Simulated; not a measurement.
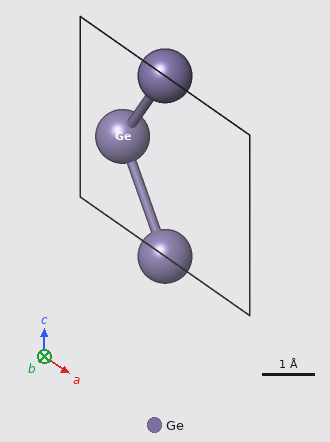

Fig. 1: The structure (ball-and-stick view of the reduced cell, along the b axis).

## Field-gradient calculation of Ge

- system: Ge (2 atoms in the cell)
- method: DFT, PBE, PAW with the program's default frozen-core files, scalar-relativistic, no spin polarisation

The structure derives from an entry of the Crystallography Open Database. It belongs to a series of runs on one base structure; here: zz strain of +1 %, PAW files.

The input:
```yaml
crystal:
  lattice:
    - [0.0, 2.82877, 2.8570577]
    - [2.82877, 0.0, 2.8570577]
    - [2.82877, 2.82877, 0.0]
  atoms:
    - { symbol: Ge, position: [0.5, 0.5, 0.5] }
    - { symbol: Ge, position: [0.75, 0.75, 0.75] }
kpoints:
  mp_grid: { grid: [10, 10, 10] }
scf:
  occupations: { method: fermi_dirac, width: 0.05 }
hamiltonian:
  xc: pbe
  pseudopotentials: { kind: paw }
output:
  forces: true
  stress: true
  eigenvalues: true
  efg: { contact_densities: true }
  write_density: true
  write_potential: true
  elf: true
  volumetric_format: npy
```

Run on 1 thread of Arm Neoverse V2, 24 GiB of memory available, shared host.

Command:
```bash
dft run input.yaml --threads 1 --pin off --max-ram 3072MiB --backend cpu --events-out ev --progress --plain --runs-dir out
```

What the program printed:
```
Engine: dft, aarch64-unknown-linux-gnu
Pseudopotentials: kind: paw
Pseudopotential: Ge, paw, valence charge 14, recommended cutoff 420 eV (normal), Ge.paw
Functional definition: PBE
  parameter kappa = 0.804
  parameter beta = 0.06672455060314922
  exchange = pbe_x(kappa = kappa, mu = beta*pi^2/3)
  correlation = pbe_c(beta = beta)
Crystal: 2 atoms, lattice volume = 45.724 Å³
Basis set: ecut = 420 eV, 893 PW (Γ), exchange–correlation on 54×54×54 points (8 copies of the dense FFT grid, shifted against one another)
Bands: 18, of which v1, the nominal top of the filled ones, is band 14 counted from 1 (13 counted from 0)
Symmetry: 16 space group operations
Space group: I41/amd (ITA 141), of the structure as read, at distance tolerance 3.6e-5 Å
k-points: 102 of 1000
Non-local potential: Ge, projectors of the file, l = 0: 2, l = 1: 2, l = 2: 3, l = 3: 1
PAW form: soft (Blöchl's): semilocal exchange-correlation on the pseudo side does not see the compensation charge
PAW one-centre angular grid: Ge, 590 points (default); XC on 64 Gauss nodes
Initial density: superposition of atomic densities (neutral atoms: chi_scale 0, normalization atom), corrected by the library's trained network
Initial wavefunctions: pseudopotential atomic-orbital guess
Functional: x = pbe(κ = 0.804, μ = 0.2195149727645171), c = pbe(β = 0.06672455060314922)
SCF iter   1: F=—  HF=-8589.946664 eV  |F-HF|=—  |Δ(HF+E_count)|=         —  Δρ=1.33e-3  dr2=8.65e-4  ethr=1.77e-3  ⟨swp⟩=6.0  Hψ=8759  notcnv=0
preconditioner: auto → Kerker (q_TF=auto, 2.514 Å⁻¹)  [metal: Δε(μ)=0.124 eV  Ē_g=23.410 eV  σ=0.050 eV  W_gap=0.43  n_scr=14 (ndim 8)  ℏωp=29.1 eV  f_vac=0.077  D(μ)=0.05/eV (n_scr^D=0)]
SCF iter   2: F=—  HF=-8589.946136 eV  |F-HF|=—  |Δ(HF+E_count)|=   5.28e-4  Δρ=1.04e-3  dr2=5.17e-4  ethr=3.09e-6  ⟨swp⟩=2.0  Hψ=3729  notcnv=0
SCF iter   3: F=—  HF=-8589.946122 eV  |F-HF|=—  |Δ(HF+E_count)|=   1.37e-5  Δρ=6.15e-4  dr2=2.60e-4  ethr=1.85e-6  ⟨swp⟩=2.0  Hψ=2844  notcnv=0
SCF iter   4: F=—  HF=-8589.946217 eV  |F-HF|=—  |Δ(HF+E_count)|=   9.51e-5  Δρ=3.19e-4  dr2=6.35e-5  ethr=9.30e-7  ⟨swp⟩=2.0  Hψ=2245  notcnv=0
SCF iter   5: F=—  HF=-8589.946250 eV  |F-HF|=—  |Δ(HF+E_count)|=   3.30e-5  Δρ=1.55e-4  dr2=8.39e-6  ethr=2.27e-7  ⟨swp⟩=2.0  Hψ=2240  notcnv=0
SCF iter   6: F=-8589.946252 eV  HF=-8589.946252 eV  |F-HF|=1.95e-8  |Δ(HF+E_count)|=   1.81e-6  Δρ=1.45e-5  dr2=8.73e-8  ethr=3.57e-10  ⟨swp⟩=7.1  Hψ=13283  notcnv=0
SCF 1 converged in 6 iterations: F = -8589.946252 eV  dr2 = 8.73e-8
  greatest PAW one-centre occupation: 0.998 electrons in one spin orbital (limit 2), on the Ge atom at site 1 (counted from 0), in its partial waves of l = 2
SCF converged after 6 iterations
Free energy (F): -8589.946252 eV
Harris-Foulkes:  -8589.946252 eV  (|F-HF|=1.95e-8)
Internal energy: -8589.945739 eV  (E = F + TS)
E sigma→0 (E₀):  -8589.945996 eV
Entropy (-TS):   -0.000513 eV (-0.256 meV/atom)
Fermi energy:    8.475657 eV
--- Per-component energies (eV) ---
  E_band       = -301.494275
  E_kinetic    = 222.945792
  E_local      = -4954.901496  (includes V_loc(G=0)·N_el)
  E_nonlocal   = 837.046467
  E_hartree    = 2174.249143
  E_xc         = -151.170175
  E_vxc        = -129.258320  (∫ρ·V_xc dr)
  E_paw        = -4039.706225  (= ΣΔE_a)
  E_vpaw       = -625.820277  (= ΣTr[D̂ρ^β])
  E_aug_tail   = 0.000672  (compensation charges beyond the density's cutoff)
  E_ewald      = -2678.409918
  E_smearing   = -0.000513  (= −TS)
  E_closure    = -0.000000  (closes the sum)
  Σ components = -8589.946252   (vs F -8589.946252, Δ=0.00e0)
--- Forces (eV/Å), atoms counted from 1 ---
  atom   1  Ge    -0.00000000     0.00000000     0.00000000
  atom   2  Ge     0.00000000     0.00000000     0.00000000
  max |Σ_I F_I| component: 3.47e-18 eV/Å
--- Stress (GPa, compression-positive) ---
        3.160213       0.000000       0.000000
        0.000000       3.160213       0.000000
        0.000000       0.000000       2.458208
  P = ⅓ Tr σ = 2.9262 GPa (29.262 kbar)
--- PAW observables at the nuclei: V_zz in 10²¹ V/m², potentials from the cell's mean, atoms counted from 1 ---
  atom   1  Ge V_zz =    -0.033167   η = 0.0000   by run symmetry: allowed
            electrostatic potential = -4321.415035 V   contact ρ = 210254.258593 e/Å³
  atom   2  Ge V_zz =    -0.033167   η = 0.0000   by run symmetry: allowed
            electrostatic potential = -4321.415035 V   contact ρ = 210254.258593 e/Å³
--- Band table (eV; the first three rows and the last of 102) ---
  k-point 0: bands = ["-16.3416", "-16.3416", "-16.3393", "-16.3064", "-16.3056", "-16.1024", "-16.0983", "-16.0983", "-16.0889", "-16.0862", "-4.2517", "8.3867", "8.3956", "8.4731", "8.4731", "10.9767", "10.9767", "11.0250"]
  k-point 1: bands = ["-16.3473", "-16.3459", "-16.3392", "-16.2985", "-16.2979", "-16.1094", "-16.1084", "-16.1011", "-16.0799", "-16.0795", "-4.1308", "6.5640", "8.1926", "8.2475", "9.4201", "11.2832", "11.3066", "11.5678"]
  k-point 2: bands = ["-16.3561", "-16.3543", "-16.3351", "-16.2845", "-16.2842", "-16.1208", "-16.1205", "-16.1062", "-16.0711", "-16.0700", "-3.7748", "4.6467", "7.7510", "7.8161", "9.2595", "11.8514", "11.8586", "13.1348"]
  k-point 101: bands = ["-16.3758", "-16.3758", "-16.2924", "-16.2924", "-16.1947", "-16.1947", "-16.1357", "-16.1357", "-16.0445", "-16.0445", "-0.4337", "-0.4337", "5.4538", "5.4538", "9.2633", "9.2633", "17.8666", "17.8666"]
```

File rho_z.tsv:
```
# z_ang	rho[e/angstrom^3]
# format = dft-planar-average/11
# lattice	0.000000000	2.828770000	2.857057700
# lattice	2.828770000	0.000000000	2.857057700
# lattice	2.828770000	2.828770000	0.000000000
# sites	2
# site	32	2.828770000	2.828770000	2.857057700
# site	32	4.243155000	4.243155000	4.285586550
0.000000	1.366982e-1
0.148166	1.176440e-1
0.296332	1.070823e-1
0.444498	1.020863e-1
0.592664	1.028316e-1
0.740831	1.091458e-1
0.888997	1.214386e-1
1.037163	1.433515e-1
1.185329	1.815553e-1
1.333495	2.535848e-1
1.481661	3.992331e-1
1.629827	6.738983e-1
1.777993	1.067661e0
1.926159	1.399325e0
2.074326	1.434570e0
2.222492	1.179801e0
2.370658	8.919155e-1
2.518824	7.962673e-1
2.666990	9.518484e-1
2.815156	1.258359e0
2.963322	1.459105e0
3.111488	1.337132e0
3.259654	9.649347e-1
3.407820	5.912307e-1
3.555987	3.527710e-1
3.704153	2.306928e-1
3.852319	1.698205e-1
```

File v_z.tsv:
```
# z_ang	v_es[eV]	v_tot[eV]
# format = dft-planar-average/11
# xc	pbe
# density_cutoff_ev	1680
# datasets	Ge=:simpson_from_first_knot:soft
# lattice	0.000000000	2.828770000	2.857057700
# lattice	2.828770000	0.000000000	2.857057700
# lattice	2.828770000	2.828770000	0.000000000
# sites	2
# site	32	2.828770000	2.828770000	2.857057700
# site	32	4.243155000	4.243155000	4.285586550
0.000000	8.519191e0	1.057707e0
0.148166	9.470862e0	2.336601e0
0.296332	1.003205e1	3.106847e0
0.444498	1.027225e1	3.443085e0
0.592664	1.023825e1	3.395380e0
0.740831	9.925695e0	2.959100e0
0.888997	9.269297e0	2.064325e0
1.037163	8.228622e0	6.670692e-1
1.185329	6.956258e0	-1.078981e0
1.333495	5.646716e0	-2.978423e0
1.481661	4.389559e0	-4.890700e0
1.629827	3.207041e0	-6.695879e0
1.777993	2.114514e0	-8.332499e0
1.926159	1.066455e0	-9.840036e0
2.074326	7.373245e-2	-1.118785e1
2.222492	-7.044678e-1	-1.222422e1
2.370658	-1.150347e0	-1.284590e1
2.518824	-1.266070e0	-1.301735e1
2.666990	-1.071305e0	-1.273199e1
2.815156	-5.388274e-1	-1.200156e1
2.963322	3.090217e-1	-1.087395e1
3.111488	1.326919e0	-9.473740e0
3.259654	2.380711e0	-7.937763e0
3.407820	3.494252e0	-6.259949e0
3.555987	4.697606e0	-4.418297e0
3.704153	5.970766e0	-2.497387e0
3.852319	7.283981e0	-6.216108e-1
```

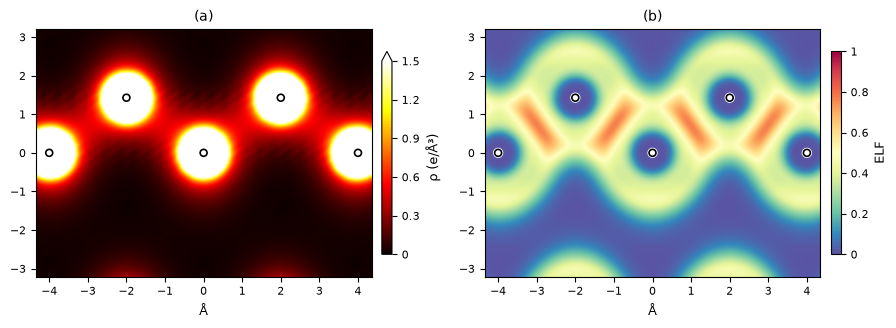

Fig. 2: (a) valence charge density (pseudo); (b) ELF on the (100) plane of the conventional cell. Circles mark the nuclei in the plane (Ge). Atoms in the plane: Ge. Away from the nuclei the density in this plane falls to 0.02 e/Å³ at its lowest. In a PAW calculation such maps are meaningful between the atoms, not at the nuclei.

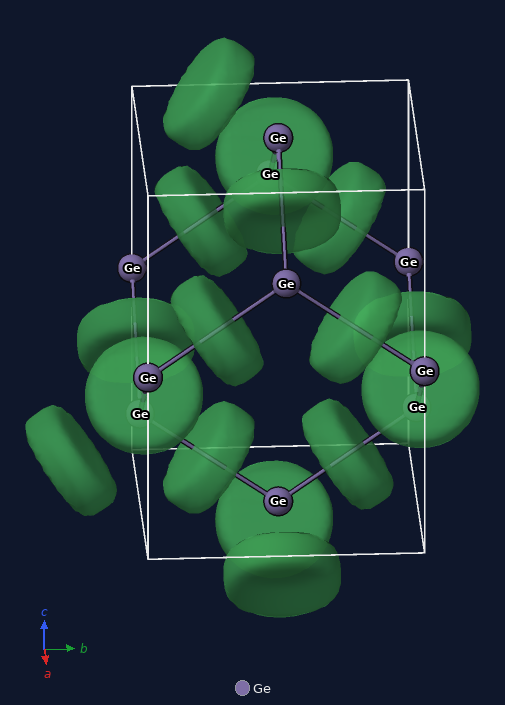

Fig. 3: Isosurface of the ELF at 0.55 (green), seen at an oblique angle. Only the valence region is drawn (cores and ρ < 0.01 e/Å³ removed). Sticks mark near contacts. The outline is the cell set on symmetry axes. Profiles from the grid: Ge–Ge (2.46 Å): the ELF peaks at about 0.75 between the atoms, which marks a covalent bond.

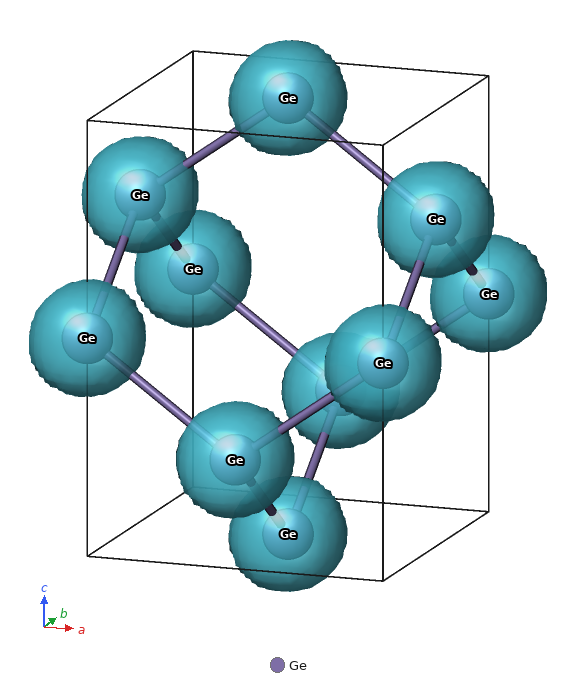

Fig. 4: Isosurface of the valence pseudo-density at 1 e/Å³ (cyan), seen slightly off an axis. Sticks mark near contacts. The outline is the cell set on symmetry axes. At this value the density breaks into separate islands; it holds about 70 % of the electrons treated as valence (semicore included). It is pinched off along the Ge–Ge (2.46 Å) contacts. On the grid the lowest density along these lines, outside the cores, is 0.5 e/Å³ (Ge–Ge, 2.46 Å).

Key numbers:

| quantity | value |
| --- | --- |
| outcome | converged |
| space group (tolerance 0.01 Å) | I4₁/amd (141) |
| electrons treated | 28 |
| free energy | −8589.9463 eV |
| Fermi energy | 8.476 eV |
| pressure | 2.93 GPa |
| field gradient V_zz (10²¹ V/m²) | Ge −0.0332, Ge −0.0332 |
| largest force (length of the vector) | under 0.001 eV/Å |
| wall time | 6.4 s |
| peak memory | 0.38 GiB |
